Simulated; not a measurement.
# Preparing AlCuCl4 (P-42c) as a host crystal

Before any defect goes in: AlCuCl4 (P-42c) at rest, and how it screens a charge.

Program: an electronic-structure code. Level of theory: plane-wave PAW DFT, LDA; relaxation of the host's cell and atoms, in the first sound run; inputs show where later runs differ. Results are calculated unless marked as measured.

### Step 1. Starting point

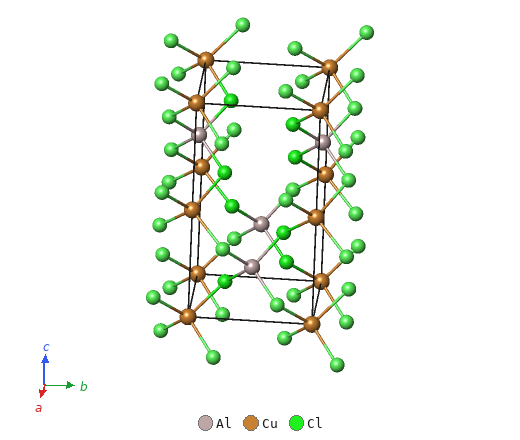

The cell as given, slightly off an axis (aluminium light grey, copper orange, chlorine green). Some periodic images of atoms are drawn too.

### Step 2. Host cell relaxation

Cell and atoms are relaxed together, until forces and stress fall under their thresholds.

File cell/input.yaml:

```yaml
crystal:
  lattice:
    - [5.4351128, 0.0, 0.0]
    - [0.0, 5.4351128, 0.0]
    - [0.0, 0.0, 9.976939]
  atoms:
    - { symbol: Al, position: [0.0, 0.5, 0.25] }
    - { symbol: Al, position: [0.5, 0.0, 0.75] }
    - { symbol: Cu, position: [0.0, 0.0, 0.0] }
    - { symbol: Cu, position: [0.0, 0.0, 0.5] }
    - { symbol: Cl, position: [0.27170175, 0.23288343, 0.87248764] }
    - { symbol: Cl, position: [0.72829825, 0.76711657, 0.87248764] }
    - { symbol: Cl, position: [0.23288343, 0.27170175, 0.37248764] }
    - { symbol: Cl, position: [0.27170175, 0.76711657, 0.62751236] }
    - { symbol: Cl, position: [0.72829825, 0.23288343, 0.62751236] }
    - { symbol: Cl, position: [0.23288343, 0.72829825, 0.12751236] }
    - { symbol: Cl, position: [0.76711657, 0.27170175, 0.12751236] }
    - { symbol: Cl, position: [0.76711657, 0.72829825, 0.37248764] }
basis:
  ecutwfc: 420
  xc_grid: 2
hamiltonian:
  xc: lda
kpoints:
  mp_grid: { grid: [5, 5, 3] }
scf:
  occupations: { method: fixed }
  max_iter: 100
relax:
  f_tol: 0.005
  max_steps: 60
  cell: {}
output:
  forces: true
  stress: true
checkpoint:
  write: "../cell.run"
  compress: false
  write_wavefunctions: false
  write_every: 100000
```

Command:

```console
> dft run input.yaml --threads 2 --pin off --max-ram 3768MiB --backend cpu --events-out ev --progress --plain --runs-dir out
```

Numbers of over 12 decimals in the logs are rounded to 6 here.

Output:

```text
[... repeated set-up lines and file paths are left out, and long positions are rounded to six places ...]
Engine: dft, aarch64-unknown-linux-gnu
Pseudopotentials: kind: paw
Pseudopotential: Al, paw, valence charge 3, recommended cutoff 420 eV (normal), Al.paw
Pseudopotential: Cu, paw, valence charge 19, recommended cutoff 420 eV (normal), Cu.paw
Pseudopotential: Cl, paw, valence charge 7, recommended cutoff 420 eV (normal), Cl.paw
Functional definition: SPW92
  exchange = slater_x
  correlation = pw_c
Crystal: 12 atoms, lattice volume = 294.723 Å³
Basis set: ecut = 420 eV, 5701 PW (Γ), exchange–correlation on 80×80×144 points (8 copies of the dense FFT grid, shifted against one another)
Bands: 62, of which v1, the nominal top of the filled ones, is band 50 counted from 1 (49 counted from 0)
Symmetry: 8 space group operations
Space group: P-42c (ITA 112), of the structure as read, at distance tolerance 6.7e-5 Å
k-points: 12 of 75 (time reversal used)
Non-local potential: Al, projectors of the file, l = 0: 2, l = 1: 2, l = 2: 1
Non-local potential: Cu, projectors of the file, l = 0: 3, l = 1: 2, l = 2: 3, l = 3: 1
Non-local potential: Cl, projectors of the file, l = 0: 2, l = 1: 2, l = 2: 2
PAW form: soft (Blöchl's): semilocal exchange-correlation on the pseudo side does not see the compensation charge
PAW frozen core: Al, regenerated for the run's functional, and the local potential with it (the file was generated under x = pbe(κ = 0.804, μ = 0.219515), c = pbe(β = 0.066725))
PAW frozen core: Cu, regenerated for the run's functional, and the local potential with it (the file was generated under x = pbe(κ = 0.804, μ = 0.219515), c = pbe(β = 0.066725))
PAW frozen core: Cl, regenerated for the run's functional, and the local potential with it (the file was generated under x = pbe(κ = 0.804, μ = 0.219515), c = pbe(β = 0.066725))
PAW one-centre angular grid: Al, 110 points (default); XC on 64 Gauss nodes
PAW one-centre angular grid: Cu, 590 points (default); XC on 64 Gauss nodes
PAW one-centre angular grid: Cl, 110 points (default); XC on 64 Gauss nodes
Initial density: superposition of atomic densities (neutral atoms: chi_scale 0, normalization atom), corrected by the library's trained network
Initial wavefunctions: pseudopotential atomic-orbital guess
Functional: x = slater, c = lda
SCF iter   1: F=—  HF=-22503.283218 eV  |F-HF|=—  |Δ(HF+E_count)|=         —  Δρ=9.46e-3  dr2=1.73e-1  ethr=1.77e-3  ⟨swp⟩=5.7  Hψ=2862  notcnv=0  defer=110
preconditioner: auto → Resta (q_TF=auto, 2.279 Å⁻¹)  ε∞=4.5  [insulator: Δε(μ)=2.368 eV  Ē_g=10.538 eV  n_scr=54 (ndim 8)  ℏωp=19.8 eV  f_vac=0.099  ε∞_Penn≈4.5]
SCF iter   2: F=—  HF=-22503.259124 eV  |F-HF|=—  |Δ(HF+E_count)|=   2.41e-2  Δρ=5.93e-3  dr2=7.91e-2  ethr=1.73e-4  ⟨swp⟩=2.0  Hψ=1467  notcnv=0  defer=117
SCF iter   3: F=—  HF=-22503.239306 eV  |F-HF|=—  |Δ(HF+E_count)|=   1.98e-2  Δρ=3.52e-3  dr2=2.24e-2  ethr=7.91e-5  ⟨swp⟩=2.0  Hψ=1271  notcnv=0  defer=81
automatic band count: iteration 3 solves 59 bands in place of 62: the levels show a gap, and the empty bands left out lie too high to hold charge; the band table lists the bands solved (type scf.n_extra_bands for more)
SCF iter   4: F=—  HF=-22503.234260 eV  |F-HF|=—  |Δ(HF+E_count)|=   5.05e-3  Δρ=1.27e-3  dr2=3.29e-3  ethr=2.24e-5  ⟨swp⟩=2.0  Hψ=949  notcnv=0  defer=83
SCF iter   5: F=—  HF=-22503.233540 eV  |F-HF|=—  |Δ(HF+E_count)|=   7.20e-4  Δρ=1.92e-4  dr2=1.32e-4  ethr=3.29e-6  ⟨swp⟩=2.0  Hψ=788  notcnv=0  defer=80
SCF iter   6: F=—  HF=-22503.233550 eV  |F-HF|=—  |Δ(HF+E_count)|=   9.89e-6  Δρ=3.93e-5  dr2=5.21e-6  ethr=1.32e-7  ⟨swp⟩=2.0  Hψ=1076  notcnv=0  defer=56
SCF iter   7: F=—  HF=-22503.233520 eV  |F-HF|=—  |Δ(HF+E_count)|=   3.02e-5  Δρ=1.49e-5  dr2=6.74e-7  ethr=5.21e-9  ⟨swp⟩=2.0  Hψ=1242  notcnv=0  defer=47
SCF iter   8: F=-22503.233520 eV  HF=-22503.233520 eV  |F-HF|=1.02e-8  |Δ(HF+E_count)|=   4.21e-8  Δρ=2.30e-6  dr2=2.81e-8  ethr=1.00e-10  ⟨swp⟩=4.0  Hψ=2425  notcnv=0
SCF 1 converged in 8 iterations: F = -22503.233520 eV  dr2 = 2.81e-8
  greatest PAW one-centre occupation: 1.000 electrons in one spin orbital (limit 2), on the Cu atom at site 3 (counted from 0), in its partial waves of l = 1
relax step   1: F+E_penalty+E_count = -22503.23352005 eV  Δ(F+E_penalty+E_count) = +0.000e0 eV  max|allowed force component| = 1.768e-1 eV/Å  Δτ_max = 0.0000 Å  P = -2.325 GPa  Ω = 294.723 Å³  (8 SCF iters, dr2 threshold 1.00e-7 eV, accepted)
[... the SCF cycles and remarks between the steps are left out from here to the last step ...]
relax step   2: F+E_penalty+E_count = -22503.41616688 eV  Δ(F+E_penalty+E_count) = -1.826e-1 eV  max|allowed force component| = 1.595e-1 eV/Å  Δτ_max = 0.0642 Å  P = -1.160 GPa  Ω = 273.548 Å³  energy of the carried Pulay correction = +2.644e-3 eV  (7 SCF iters, dr2 threshold 1.20e-6 eV, accepted)
relax step   3: F+E_penalty+E_count = -22503.46576212 eV  Δ(F+E_penalty+E_count) = -4.960e-2 eV  max|allowed force component| = 7.490e-2 eV/Å  Δτ_max = 0.0427 Å  P = +0.583 GPa  Ω = 259.710 Å³  energy of the carried Pulay correction = +4.481e-3 eV  (7 SCF iters, dr2 threshold 1.20e-6 eV, accepted)
relax step   4: F+E_penalty+E_count = -22503.47350390 eV  Δ(F+E_penalty+E_count) = -7.742e-3 eV  max|allowed force component| = 5.587e-3 eV/Å  Δτ_max = 0.0082 Å  P = -0.014 GPa  Ω = 262.551 Å³  energy of the carried Pulay correction = +4.096e-3 eV  (5 SCF iters, dr2 threshold 1.20e-6 eV, accepted)
relax step   5: F+E_penalty+E_count = -22503.47464396 eV  Δ(F+E_penalty+E_count) = -1.140e-3 eV  max|allowed force component| = 4.531e-3 eV/Å  Δτ_max = 0.0029 Å  P = -0.017 GPa  Ω = 262.317 Å³  energy of the carried Pulay correction = +4.128e-3 eV  (6 SCF iters, dr2 threshold 3.65e-8 eV, accepted)
relax step   6: F+E_penalty+E_count = -22503.47552805 eV  Δ(F+E_penalty+E_count) = -8.841e-4 eV  max|allowed force component| = 1.062e-3 eV/Å  Δτ_max = 0.0030 Å  P = -0.001 GPa  Ω = 261.912 Å³  energy of the carried Pulay correction = +4.182e-3 eV  (7 SCF iters, dr2 threshold 1.35e-8 eV, accepted)
Basis set: ecut = 420 eV, 5137 PW (Γ), exchange–correlation on 72×72×144 points (8 copies of the dense FFT grid, shifted against one another)
Initial wavefunctions: pseudopotential atomic-orbital guess (no wavefunctions were taken with the density)
iter 1 solved again at ethr=4.82e-7 eV; its pass at ethr=3.10e-3 eV (dr2=4.82e-4 eV) is discarded
SCF iter   1: F=—  HF=-22503.471887 eV  |F-HF|=—  |Δ(HF+E_count)|=         —  Δρ=1.20e-4  dr2=4.28e-6  ethr=4.82e-7  ⟨swp⟩=3.1  Hψ=4619  notcnv=0  defer=119
SCF iter   2: F=—  HF=-22503.472048 eV  |F-HF|=—  |Δ(HF+E_count)|=   1.61e-4  Δρ=9.58e-5  dr2=1.39e-5  ethr=4.28e-9  ⟨swp⟩=2.0  Hψ=1281  notcnv=0  defer=112
SCF iter   3: F=—  HF=-22503.472048 eV  |F-HF|=—  |Δ(HF+E_count)|=   2.36e-7  Δρ=6.47e-5  dr2=3.69e-6  ethr=4.28e-9  ⟨swp⟩=2.0  Hψ=1281  notcnv=0  defer=112
SCF iter   4: F=—  HF=-22503.472046 eV  |F-HF|=—  |Δ(HF+E_count)|=   1.66e-6  Δρ=4.45e-6  dr2=1.77e-8  ethr=3.69e-9  ⟨swp⟩=2.0  Hψ=1281  notcnv=0  defer=112
SCF iter   5: F=—  HF=-22503.472046 eV  |F-HF|=—  |Δ(HF+E_count)|=   4.27e-8  Δρ=2.18e-6  dr2=2.03e-9  ethr=1.77e-11  ⟨swp⟩=2.0  Hψ=1281  notcnv=0  defer=112
SCF iter   6: F=-22503.472046 eV  HF=-22503.472046 eV  |F-HF|=2.91e-11  |Δ(HF+E_count)|=  2.11e-10  Δρ=2.05e-7  dr2=5.33e-11  ethr=1.00e-12  ⟨swp⟩=3.0  Hψ=2981  notcnv=0
SCF 7 converged in 6 iterations: F = -22503.472046 eV  dr2 = 5.33e-11
relax step   7: F+E_penalty+E_count = -22503.47204637 eV  Δ(F+E_penalty+E_count) = +3.482e-3 eV  max|allowed force component| = 1.120e-3 eV/Å  Δτ_max = 0.0000 Å  P = -0.007 GPa  Ω = 261.912 Å³  stress off target by 1.47e-2 GPa  SCF on the basis re-selected at this cell (its energy is not comparable with the rows above)  (6 SCF iters)
basis re-selected at this cell: Δ(F+E_penalty+E_count) = +3.482e-3 eV, ΔP = -0.005 GPa vs the last step (what re-selecting the basis moved, of the pressure what is left beyond the Pulay correction that the steps carried, after the strain that the cell walked [...]
SCF converged after 6 iterations
Free energy (F): -22503.472046 eV
Harris-Foulkes:  -22503.472046 eV  (|F-HF|=2.91e-11)
Internal energy: -22503.472046 eV  (E = F + TS)
E sigma→0 (E₀):  -22503.472046 eV
Fermi energy:    4.245366 eV
--- Per-component energies (eV) ---
  E_band       = -1278.471770
  E_kinetic    = 1943.572896
  E_local      = -15545.352003  (includes V_loc(G=0)·N_el)
  E_nonlocal   = 1080.781431
  E_hartree    = 6720.691616
  E_xc         = -1100.614670
  E_vxc        = -1256.732909  (∫ρ·V_xc dr)
  E_paw        = -9099.415080  (= ΣΔE_a)
  E_vpaw       = -942.125233  (= ΣTr[D̂ρ^β])
  E_aug_tail   = 0.001163  (compensation charges beyond the density's cutoff)
  E_ewald      = -6505.672086
  E_core_change = 2.534687  (= ΣΔE_core)
  E_smearing   = -0.000000  (= −TS)
  E_closure    = -0.000000  (closes the sum)
  Σ components = -22503.472046   (vs F -22503.472046, Δ=0.00e0)
--- Forces (eV/Å), atoms counted from 1 ---
  atom   1  Al     0.00000000     0.00000000    -0.00000000
  atom   2  Al     0.00000000     0.00000000    -0.00000000
  atom   3  Cu     0.00000000     0.00000000    -0.00000000
  atom   4  Cu     0.00000000     0.00000000    -0.00000000
  atom   5  Cl    -0.00092583     0.00072525    -0.00111994
  atom   6  Cl     0.00092583    -0.00072525    -0.00111994
  atom   7  Cl     0.00072525    -0.00092583    -0.00111994
  atom   8  Cl    -0.00092583    -0.00072525     0.00111994
  atom   9  Cl     0.00092583     0.00072525     0.00111994
  atom  10  Cl     0.00072525     0.00092583     0.00111994
  atom  11  Cl    -0.00072525    -0.00092583     0.00111994
  atom  12  Cl    -0.00072525     0.00092583    -0.00111994
  max |Σ_I F_I| component: 3.08e-17 eV/Å
--- Stress (GPa, compression-positive) ---
       -0.014737      -0.000000       0.000000
       -0.000000      -0.014737       0.000000
        0.000000       0.000000       0.009820
  P = ⅓ Tr σ = -0.0066 GPa (-0.066 kbar)
--- Relaxed structure (6 steps of the walk, 6 accepted, 1 SCFs on fresh bases) ---
  F+E_penalty+E_count = -22503.47204637 eV   max|allowed force component| = 1.120e-3 eV/Å   (the final SCF, on the basis selected at the relaxed cell)
  cell:  # Å, volume = 261.9115 Å³
    - [5.157355, 0, 9.675203510477738e-18]
    - [0, 5.157355, 0]
    - [1.776024137652162e-17, 0, 9.846924]
  atoms:
    - { symbol: Al, position: [-1.9615639555400236e-19, 0.500000, 0.25] }
    - { symbol: Al, position: [0.500000, 2.260785575876629e-19, 0.75] }
    - { symbol: Cu, position: [-1.9615639555400118e-19, 2.2607855758766176e-19, 0] }
    - { symbol: Cu, position: [-1.9615639555400073e-19, 2.2607855758766156e-19, 0.5] }
    - { symbol: Cl, position: [0.264339, 0.249176, 0.873190] }
    - { symbol: Cl, position: [0.735661, 0.750824, 0.873190] }
    - { symbol: Cl, position: [0.249176, 0.264339, 0.373190] }
    - { symbol: Cl, position: [0.264339, 0.750824, 0.626810] }
    - { symbol: Cl, position: [0.735661, 0.249176, 0.626810] }
    - { symbol: Cl, position: [0.249176, 0.735661, 0.126810] }
    - { symbol: Cl, position: [0.750824, 0.264339, 0.126810] }
    - { symbol: Cl, position: [0.750824, 0.735661, 0.373190] }
```

Elapsed: 60 s, on 2 threads of Arm Neoverse V2, shared host; peak memory 0.56 GiB; 1.9 min of CPU time.

Step by step:

```tsv
step	energy less that of the first step (eV)	largest force component (eV/Å)	pressure (GPa)	volume (Å³)
1	0.0000	0.1768	-2.33	294.72
2	-0.1826	0.1595	-1.16	273.55
3	-0.2322	0.0749	0.58	259.71
4	-0.2400	0.0056	-0.01	262.55
5	-0.2411	0.0045	-0.02	262.32
6	-0.2420	0.0011	0.00	261.91
7*	-0.2385	0.0011	-0.01	261.91
```

Relaxation steps marked * repeat the geometry before them on a plane-wave basis chosen anew for their cell, so energy and pressure can jump there.

The run keeps the 8 symmetry operations that it works with, so distortions that break them were not tested.

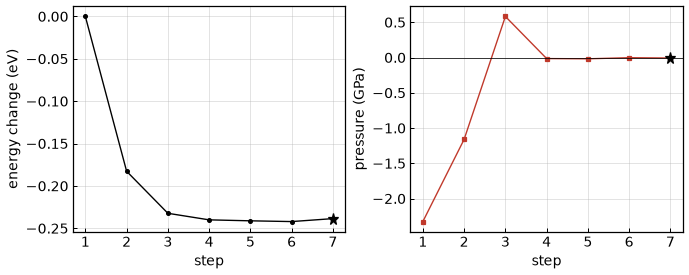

Energy and pressure along the relaxation. Stars mark steps on a basis chosen anew.

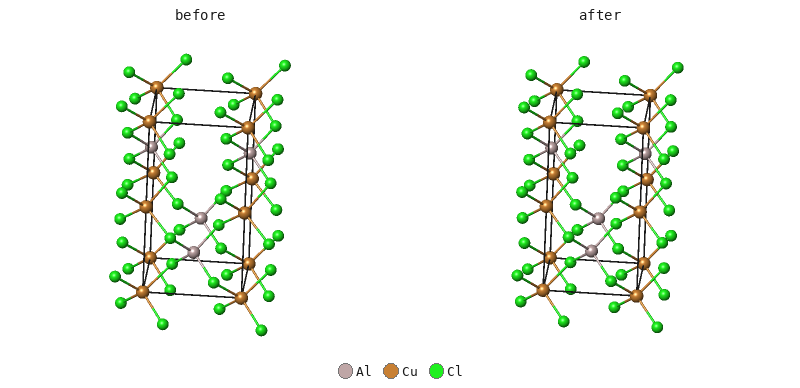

The structure before and after the relaxation, drawn at the same scale.

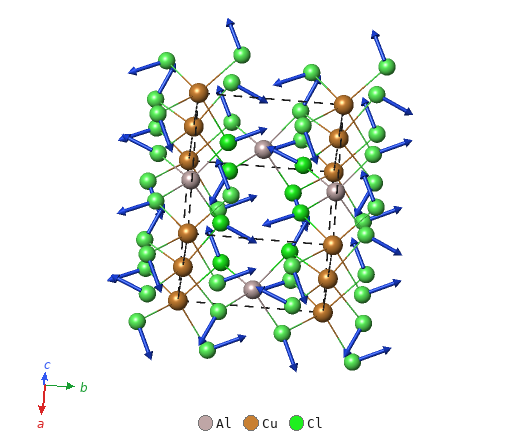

Displacements in the relaxation, exaggerated, measured against the changing cell; the longest in the cell stands for 0.09 Å. Some periodic images of atoms are drawn too.

```tsv
conventional cell, symmetrised	before	after	change
a (Å)	5.435	5.157	-5.1 %
b (Å)	5.435	5.157	-5.1 %
c (Å)	9.977	9.847	-1.3 %
volume (Å³/atom)	24.56	21.83	-11.1 %
```

The atoms that moved most (Å, as changes of fractional coordinates times the final cell):

```tsv
atom	dx	dy	dz	length
Cl7	0.084	-0.038	0.007	0.092
Cl5	-0.038	0.084	0.007	0.092
Cl9	0.038	0.084	-0.007	0.092
Cl10	0.084	0.038	-0.007	0.092
Cl8	-0.038	-0.084	-0.007	0.092
Cl11	-0.084	-0.038	-0.007	0.092
Cl12	-0.084	0.038	0.007	0.092
Cl6	0.038	-0.084	0.007	0.092
```

Numbers from this step:

* pressure: -0.006551 GPa

The relaxation ends with a largest force component of 0.0011 eV/Å and a pressure of -0.01 GPa.

(Continued in part 2 of 2.)

[Logs are printed without paths, hosts, clocks, repeated set-up lines and the standing remarks that a program may print on its own settings, such as how far it seeks lower states.]

[Hosts, paths, dates, database ids (printed as entryN), source tags and the programs' standing remarks are cut or masked in the printed files.]

[Runs of the host that timed out are not shown.]

[For some hosts the program warned that the k-mesh of the response run may be too coarse for force constants and the static dielectric constant; such warnings are not always shown.]
